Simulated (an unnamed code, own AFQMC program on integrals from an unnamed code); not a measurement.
# VC₂NH₇ (doublet): quantum Monte Carlo beside coupled cluster as a fragment species, def2-SVP

Aim: compute VC₂NH₇ (doublet) with auxiliary-field quantum Monte Carlo on the same integrals as coupled cluster, and set the energies side by side.

The runs use the unnamed code, Gaussian basis, and an in-house AFQMC program on its integrals; all values are calculated; def2-SVP, frozen cores.

Plan: PBE (unrestricted); CCSD(T) on UHF; r2SCAN (unrestricted); PBE0 (unrestricted); B3LYP (unrestricted); wB97M-V (unrestricted); B2PLYP (unrestricted); Phaseless AFQMC, CISD trial on UHF.

1 further run of the same task is left out (it didn't finish).

**1. What is computed**

The geometry is a PBE0/def2-SVP stationary point (not a proven minimum).

11 atoms, charge 0, spin multiplicity 2.

Atoms are counted from 1 here; the program's logs count them from 0.

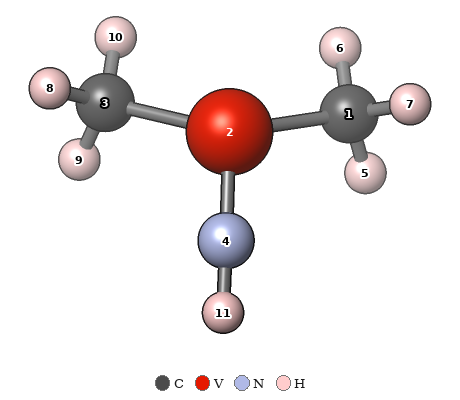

The structure; carbon dark grey, vanadium red, nitrogen light blue, hydrogen pink; atoms are numbered from 1 in the order of the file.

**2. PBE (unrestricted)**

Input file in.yaml:

```yaml
crystal:
  periodic: [false, false, false]
  atoms:
    - {symbol: C, position_ang: [-1.671011, 0.620337, -0.209899]}
    - {symbol: V, position_ang: [0.196537, -0.135319, -0.481858]}
    - {symbol: C, position_ang: [1.445154, 0.028043, 1.114111]}
    - {symbol: N, position_ang: [0.055139, -1.693182, -0.844584]}
    - {symbol: H, position_ang: [-2.360320, -0.041434, 0.333781]}
    - {symbol: H, position_ang: [-1.576528, 1.571957, 0.348081]}
    - {symbol: H, position_ang: [-2.111889, 0.836600, -1.202515]}
    - {symbol: H, position_ang: [2.489973, -0.048380, 0.755316]}
    - {symbol: H, position_ang: [1.294819, -0.732087, 1.894108]}
    - {symbol: H, position_ang: [1.298776, 1.030418, 1.561080]}
    - {symbol: H, position_ang: [-0.119150, -2.696254, -0.880221]}
basis:
  gaussian: {orbitals: def2-SVP}
magnetization: {spin_polarized: true, initial_magnetization: 1}
hamiltonian: {xc: {name: PBE}}
output: {orbitals: {seedname: orbitals}}
```

Launch:

```console
dft run in.yaml --threads 1 --pin off --events-out ev --progress --plain --max-ram 8192MiB --backend cpu
```

The log of the run:

```text
Functional definition: PBE
  name "PBE"
  cite "Perdew, Burke & Ernzerhof, Phys. Rev. Lett. 77, 3865 (1996) doi:10.1103/PhysRevLett.77.3865"
  parent pbe
  parameter kappa = 0.804
  parameter beta = 0.06672455060314922
  exchange = pbe_x(kappa = kappa, mu = beta*pi^2/3)
  correlation = pbe_c(beta = beta)
1276 factors; their error is unknown
mean field evaluation 1: about -29325.6534 eV, gradient 7.1e1 eV
mean field evaluation 2: about -29017.6732 eV, gradient 2.6e2 eV
mean field evaluation 4: about -29277.7576 eV, gradient 1.5e2 eV
mean field evaluation 8: about -29348.0887 eV, gradient 3.5e-3 eV
mean field evaluation 16: about -29347.5608 eV, gradient 4.3e0 eV
mean field -29348.05248792 eV, -1078.5210361066 hartree, gradient 1.4e-5 eV, S^2 0.765492; 4 other end points of the search recorded, 0 dependent functions left out
reference -29348.05256723 eV, -1078.5210390214 hartree; 25, 24 occupied and 83, 84 virtual orbitals, 1276 factors
Total energy: -29348.05256723 eV, -1078.5210390214 hartree
```

Run time: 10 s. Hardware: 1 thread of AMD EPYC 7R13 (Zen 3), shared host; peak memory 2.6 GiB.

From the report: ⟨S²⟩ of the determinant 0.765 (pure doublet: 0.75).

**3. CCSD(T) on UHF**

in.yaml: that of step 2 with these lines changed.

```diff
@@ -17,3 +17,2 @@
 magnetization: {spin_polarized: true, initial_magnetization: 1}
-hamiltonian: {xc: {name: PBE}}
-output: {orbitals: {seedname: orbitals}}
+correlation: {method: ccsd_t, electrons: outside_noble_gas, hamiltonian_folder: ham}
```

Launch:

```console
dft run in.yaml --threads 1 --pin off --events-out ev --progress --plain --max-ram 24576MiB --backend cuda --devices 0, --max-vram 18GiB
```

The log of the run, shortened:

```text
Functional definition: HF
  name "HF"
  cite "Fock, Z. Phys. 61, 126 (1930) doi:10.1007/BF01340294"
  parent pbe
[...]
1157 factors; integrals over basis functions are off by at most 1.1e-3 eV
[...]
mean field -29301.34382934 eV, -1076.8045245642 hartree, gradient 2.6e-6 eV, S^2 1.530246; 38 other end points of the search recorded, 0 dependent functions left out
determinant -29301.34382934 eV, -1076.8045245642 hartree, with singles and doubles -29319.35963823 eV, -1077.4665933290 hartree
determinant -29301.27999469 eV, -1076.8021786840 hartree, with singles and doubles -29319.32937735 eV, -1077.4654812625 hartree
determinant -29301.12052108 eV, -1076.7963181367 hartree, with singles and doubles -29318.77113043 eV, -1077.4449660664 hartree
determinant -29300.72813661 eV, -1076.7818982736 hartree, with singles and doubles -29319.27255117 eV, -1077.4633929388 hartree
[...]
determinant -29300.56792847 eV, -1076.7760107330 hartree, with singles and doubles -29319.40233201 eV, -1077.4681622967 hartree
determinant -29300.57617041 eV, -1076.7763136188 hartree, with singles and doubles -29319.37699318 eV, -1077.4672311119 hartree
determinant -29300.57617041 eV, -1076.7763136188 hartree, with singles and doubles -29319.39366279 eV, -1077.4678437086 hartree
12 core orbitals not correlated: weight in the atoms' cores, before any rotation towards them, 0.991 or more for the frozen orbitals, at most 0.005 for the correlated occupied ones
reference -29301.34382934 eV, -1076.8045245642 hartree; 13, 12 occupied and 83, 84 virtual orbitals, 1157 factors
second order -15.64624118 eV of doubles, -0.00000000 eV of singles
cycle   1  -18.13296408 eV  change   -3.0e-6 eV  update   3.6e-6
perturbative correction -0.93786805 eV, -0.0344660150 hartree
WARN: the results are in doubt because among natural orbitals full CI differs from the method by -0.118 eV
Total energy: -29320.41466147 eV, -1077.5053647180 hartree
In doubt: among natural orbitals full CI differs from the method by -0.118 eV
```

Run time: 19 s. Hardware: 1 × NVIDIA H100 80GB HBM3 with 1 thread of AMD EPYC 7R13 (Zen 3), shared host; peak host memory 2.6 GiB.

From the report: ⟨S²⟩ of the determinant 1.530 (pure doublet: 0.75); correlation -19.0708 eV; T1 0.084; largest double amplitude 0.05. The determinant is far from a pure spin state, so its energy mixes those of several spin states (harmless only where they are near-degenerate, as at dissociation). The program marks this result as in doubt; its last lines say why.

This run also writes the integrals to the folder ham.

**4. r2SCAN (unrestricted)**

in.yaml: that of step 3 with these lines changed.

```diff
@@ -17,2 +17,2 @@
 magnetization: {spin_polarized: true, initial_magnetization: 1}
-correlation: {method: ccsd_t, electrons: outside_noble_gas, hamiltonian_folder: ham}
+hamiltonian: {xc: {name: r2SCAN}}
```

Launch:

```console
dft run in.yaml --threads 1 --pin off --events-out ev --progress --plain --max-ram 8192MiB --backend cpu
```

The log of the run:

```text
Functional definition: r2SCAN
  name "r2SCAN"
  cite "Furness, Kaplan, Ning, Perdew & Sun, J. Phys. Chem. Lett. 11, 8208 (2020) doi:10.1021/acs.jpclett.0c02405"
  cite "Furness, Kaplan, Ning, Perdew & Sun, J. Phys. Chem. Lett. 11, 9248 (2020) doi:10.1021/acs.jpclett.0c03077"
  parent r2scan
  parameter k0 = 0.174
  parameter k1 = 0.065
  parameter a1 = 4.9479
  exchange = r2scan_x(k0 = k0, k1 = k1, a1 = a1)
  correlation = r2scan_c
1276 factors; their error is unknown
mean field evaluation 1: about -29336.7869 eV, gradient 6.6e1 eV
mean field evaluation 2: about -29050.3972 eV, gradient 2.6e2 eV
mean field evaluation 4: about -29324.4585 eV, gradient 9.9e1 eV
mean field evaluation 8: about -29355.9887 eV, gradient 2.3e-3 eV
mean field evaluation 16: about -29355.5118 eV, gradient 4.0e0 eV
mean field -29355.95763630 eV, -1078.8115449512 hartree, gradient 1.3e-5 eV, S^2 0.778736; 2 other end points of the search recorded, 0 dependent functions left out
reference -29355.95766185 eV, -1078.8115458903 hartree; 25, 24 occupied and 83, 84 virtual orbitals, 1276 factors
Total energy: -29355.95766185 eV, -1078.8115458903 hartree
```

Wall time 15 s (1 thread of AMD EPYC 7R13 (Zen 3), shared host); peak memory 2.6 GiB.

From the report: ⟨S²⟩ of the determinant 0.779 (pure doublet: 0.75).

**5. PBE0 (unrestricted)**

in.yaml: that of step 4 with these lines changed.

```diff
@@ -17,2 +17,3 @@
 magnetization: {spin_polarized: true, initial_magnetization: 1}
-hamiltonian: {xc: {name: r2SCAN}}
+hamiltonian: {xc: {name: PBE0}}
+output: {orbitals: {seedname: orbitals}}
```

Launched as before.

The log of the run, shortened:

```text
Functional definition: PBE0
  name "PBE0"
  cite "Adamo & Barone, J. Chem. Phys. 110, 6158 (1999) doi:10.1063/1.478522"
  cite "Perdew, Burke & Ernzerhof, Phys. Rev. Lett. 77, 3865 (1996) doi:10.1103/PhysRevLett.77.3865"
  parent pbe
[...]
1157 factors; integrals over basis functions are off by at most 1.1e-3 eV
[...]
mean field -29348.15192086 eV, -1078.5246901997 hartree, gradient 3.6e-5 eV, S^2 0.786953; 2 other end points of the search recorded, 0 dependent functions left out
reference -29348.15196488 eV, -1078.5246918174 hartree; 25, 24 occupied and 83, 84 virtual orbitals, 1157 factors
Total energy: -29348.15196488 eV, -1078.5246918174 hartree
```

Wall time 11 s (1 thread of AMD EPYC 7R13 (Zen 3), shared host); peak memory 2.6 GiB.

From the report: ⟨S²⟩ of the determinant 0.787 (pure doublet: 0.75).

**6. B3LYP (unrestricted)**

in.yaml: that of step 5 with these lines changed.

```diff
@@ -17,3 +17,2 @@
 magnetization: {spin_polarized: true, initial_magnetization: 1}
-hamiltonian: {xc: {name: PBE0}}
-output: {orbitals: {seedname: orbitals}}
+hamiltonian: {xc: {name: B3LYP}}
```

Same command.

The log of the run, shortened:

```text
Functional definition: B3LYP
  name "B3LYP"
  cite "Stephens, Devlin, Chabalowski & Frisch, J. Phys. Chem. 98, 11623 (1994) doi:10.1021/j100096a001"
  cite "Becke, Phys. Rev. A 38, 3098 (1988) doi:10.1103/PhysRevA.38.3098"
  cite "Lee, Yang & Parr, Phys. Rev. B 37, 785 (1988) doi:10.1103/PhysRevB.37.785"
  cite "Vosko, Wilk & Nusair, Can. J. Phys. 58, 1200 (1980) doi:10.1139/p80-159"
[...]
1157 factors; integrals over basis functions are off by at most 1.1e-3 eV
[...]
mean field -29359.11258441 eV, -1078.9274871558 hartree, gradient 3.4e-5 eV, S^2 0.774470; 4 other end points of the search recorded, 0 dependent functions left out
reference -29359.11287527 eV, -1078.9274978448 hartree; 25, 24 occupied and 83, 84 virtual orbitals, 1157 factors
Total energy: -29359.11287527 eV, -1078.9274978448 hartree
```

Wall time 12 s (1 thread of AMD EPYC 7R13 (Zen 3), shared host); peak memory 2.6 GiB.

From the report: ⟨S²⟩ of the determinant 0.774 (pure doublet: 0.75).

**7. wB97M-V (unrestricted)**

in.yaml: that of step 6 with these lines changed.

```diff
@@ -17,2 +17,3 @@
 magnetization: {spin_polarized: true, initial_magnetization: 1}
-hamiltonian: {xc: {name: B3LYP}}
+hamiltonian: {xc: {name: wB97M-V}}
+output: {orbitals: {seedname: orbitals}}
```

Same command.

The log of the run, shortened:

```text
Functional definition: wB97M-V
  name "wB97M-V"
  cite "Mardirossian & Head-Gordon, J. Chem. Phys. 144, 214110 (2016) doi:10.1063/1.4952647"
  cite "Becke, J. Chem. Phys. 107, 8554 (1997) doi:10.1063/1.475007"
  cite "Vydrov & Van Voorhis, J. Chem. Phys. 133, 244103 (2010) doi:10.1063/1.3521275"
  # Of w^i u^j: cxij and so on, Table III.
[...]
  gx(w, u) = 1 - cx + cx01*u + cx10*w
  gss(w, u) = css00 + css04*u^4 + css10*w + css20*w^2 + css43*w^4*u^3
  gos(w, u) = cos00 + cos10*w + (cos20 + cos21*u)*w^2 + (cos60 + cos61*u)*w^6
[...]
      + integral(e_c_pw_mod_opposite_spin*gos(b97_w_opposite, b97_u_opposite)) + vv10(b, c)
1157 factors; integrals over basis functions are off by at most 1.1e-3 eV
288 factors; integrals over basis functions are off by at most 3.9e-5 eV
[...]
mean field -29354.10267512 eV, -1078.7433763853 hartree, gradient 2.9e-5 eV, S^2 0.781324; 4 other end points of the search recorded, 0 dependent functions left out
reference -29354.10274384 eV, -1078.7433789106 hartree; 25, 24 occupied and 83, 84 virtual orbitals, 1157 factors
Total energy: -29354.10274384 eV, -1078.7433789106 hartree
```

Run time: 50 s. Hardware: 1 thread of AMD EPYC 7R13 (Zen 3), shared host; peak memory 2.6 GiB.

From the report: ⟨S²⟩ of the determinant 0.781 (pure doublet: 0.75).

**8. B2PLYP (unrestricted)**

in.yaml: that of step 7 with these lines changed.

```diff
@@ -17,3 +17,3 @@
 magnetization: {spin_polarized: true, initial_magnetization: 1}
-hamiltonian: {xc: {name: wB97M-V}}
-output: {orbitals: {seedname: orbitals}}
+hamiltonian: {xc: {name: B2PLYP}}
+correlation: {electrons: outside_noble_gas}
```

Same command.

The log of the run, shortened:

```text
Functional definition: B2PLYP
  name "B2PLYP"
  cite "Grimme, J. Chem. Phys. 124, 034108 (2006) doi:10.1063/1.2148954"
  cite "Becke, Phys. Rev. A 38, 3098 (1988) doi:10.1103/PhysRevA.38.3098"
  cite "Lee, Yang & Parr, Phys. Rev. B 37, 785 (1988) doi:10.1103/PhysRevB.37.785"
[...]
1157 factors; integrals over basis functions are off by at most 1.1e-3 eV
[...]
mean field -29340.22294323 eV, -1078.2333056461 hartree, gradient 8.8e-6 eV, S^2 0.891118; 8 other end points of the search recorded, 0 dependent functions left out
12 core orbitals not correlated: weight in the atoms' cores, before any rotation towards them, 0.994 or more for the frozen orbitals, at most 0.003 for the correlated occupied ones
reference -29340.22311537 eV, -1078.2333119723 hartree; 13, 12 occupied and 83, 84 virtual orbitals, 1157 factors
second order -24.18671795 eV of doubles, -0.00000000 eV of singles
Total energy: -29346.75352921 eV, -1078.4733002546 hartree
```

It took 33 s on 1 thread of AMD EPYC 7R13 (Zen 3), shared host; peak memory 2.6 GiB.

From the report: ⟨S²⟩ of the determinant 0.891 (pure doublet: 0.75).

**9. Phaseless AFQMC, CISD trial on UHF**

It reads the integrals that the CCSD(T) run on this determinant wrote.

Launch:

```console
afqmc ham --method phaseless --trial cisd --walkers 1300 --populations 20 --least-time 60 --time-step 0.005 --steps-per-block 50 --equilibration-blocks 40 --max-blocks 4000 --target-error 0.0003 --factor-cut 1e-05 --start spin_pure --seed 123 --release-times 0.2,0.4,0.6 --release-step 0.02 --release-every 5 --taylor-order 6
```

The log of the run:

```text
orbitals 96  electrons 13 12  factors 863 of 1157
reference energy -1076.80452456 Eh
CCSD correlation -0.66637411 Eh in 24 cycles, weight of the determinant in the CISD state 0.5475
energy of the start -1077.303181 Eh
 block  time / (1/Eh)  mean weight  energy / Eh
     1     0.250  1.0008  -1077.379583
     2     0.500  1.0008  -1077.429031
     3     0.750  1.0006  -1077.461267
     4     1.000  0.9997  -1077.476537
     5     1.250  0.9993  -1077.485842
     6     1.500  1.0002  -1077.494429
     7     1.750  0.9991  -1077.495738
     8     2.000  0.9999  -1077.497427
     9     2.250  1.0007  -1077.510827
    10     2.500  0.9995  -1077.513663
    13     3.250  0.9991  -1077.511072
    19     4.750  1.0000  -1077.515093
    25     6.250  1.0009  -1077.517075
    31     7.750  0.9996  -1077.524786
    37     9.250  1.0003  -1077.505118
    43    10.750  1.0002  -1077.509172
    49    12.250  0.9993  -1077.506200
    55    13.750  0.9995  -1077.504863
    61    15.250  0.9993  -1077.508183
    67    16.750  0.9997  -1077.498078
    73    18.250  0.9996  -1077.511879
    79    19.750  1.0010  -1077.513685
    85    21.250  0.9996  -1077.506766
    91    22.750  1.0007  -1077.502284
    97    24.250  0.9997  -1077.506238
   103    25.750  0.9998  -1077.507691
   109    27.250  0.9997  -1077.507356
   115    28.750  1.0009  -1077.512995
   121    30.250  1.0005  -1077.502390
   127    31.750  0.9996  -1077.515459
   133    33.250  0.9996  -1077.512468
   139    34.750  0.9996  -1077.508493
   145    36.250  0.9997  -1077.519655
   151    37.750  1.0002  -1077.516012
   157    39.250  0.9997  -1077.509051
   163    40.750  0.9997  -1077.504238
   169    42.250  1.0000  -1077.506269
   175    43.750  0.9999  -1077.515401
   181    45.250  0.9994  -1077.509115
   187    46.750  1.0012  -1077.507459
   193    48.250  1.0002  -1077.518406
   199    49.750  1.0008  -1077.517488
   205    51.250  1.0002  -1077.515416
   211    52.750  0.9995  -1077.519932
   217    54.250  0.9996  -1077.522546
   223    55.750  0.9994  -1077.498787
   229    57.250  0.9994  -1077.513521
   235    58.750  0.9996  -1077.510829
   241    60.250  0.9992  -1077.512611
error from the spread of 20 populations
released: time / (1/Eh)  energy / Eh  error  mean overlap
  0.20  -1077.513228  0.000751  0.9965
  0.40  -1077.513974  0.000809  0.9977
  0.60  -1077.514637  0.001093  0.9959
energy -1077.511441 +/- 0.000781 Eh
```

Energy -29320.5800 ± 0.0213 eV. Caveats: constraint bias not in the error; error above the target; large difference.

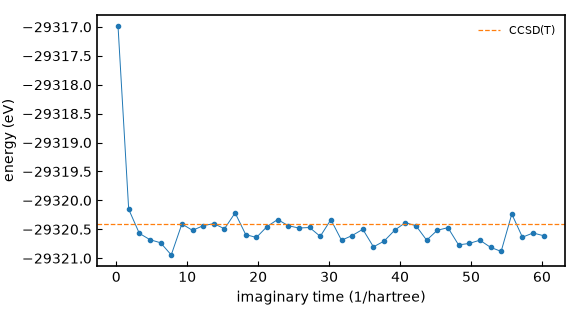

Block energies along the walk.

**10. AFQMC on the ladder**

On the UHF determinant, counted from CCSD(T) (a yardstick, not exact):

| level | energy (eV) | from CCSD(T) (kJ/mol) | statistical error (kJ/mol) |
| --- | --- | --- | --- |
| HF | -29301.3438 | +1840.1 |  |
| MP2 | -29316.9901 | +330.4 |  |
| CCSD | -29319.4768 | +90.5 |  |
| CCSD(T) | -29320.4147 | 0.0 |  |
| Phaseless AFQMC, CISD trial, step 0.005, 1300 walkers | -29320.5800 | -16.0 | 2.1 |

The functionals' totals stand on their own zeros and serve differences with other points: PBE -29348.053 eV; r2SCAN -29355.958 eV; PBE0 -29348.152 eV; B3LYP -29359.113 eV; wB97M-V -29354.103 eV; B2PLYP -29346.754 eV.

**11. Results**

| quantity | value |
| --- | --- |
| Phaseless AFQMC, CISD trial on UHF from CCSD(T) | -16.0 ± 2.1 kJ/mol |

What this shows: On UHF the phaseless walk with the CISD trial lies -16.0 kJ/mol from CCSD(T), 8 times its error bar. Error bars are statistical and leave out the constraint, the time step and what remains of the start.
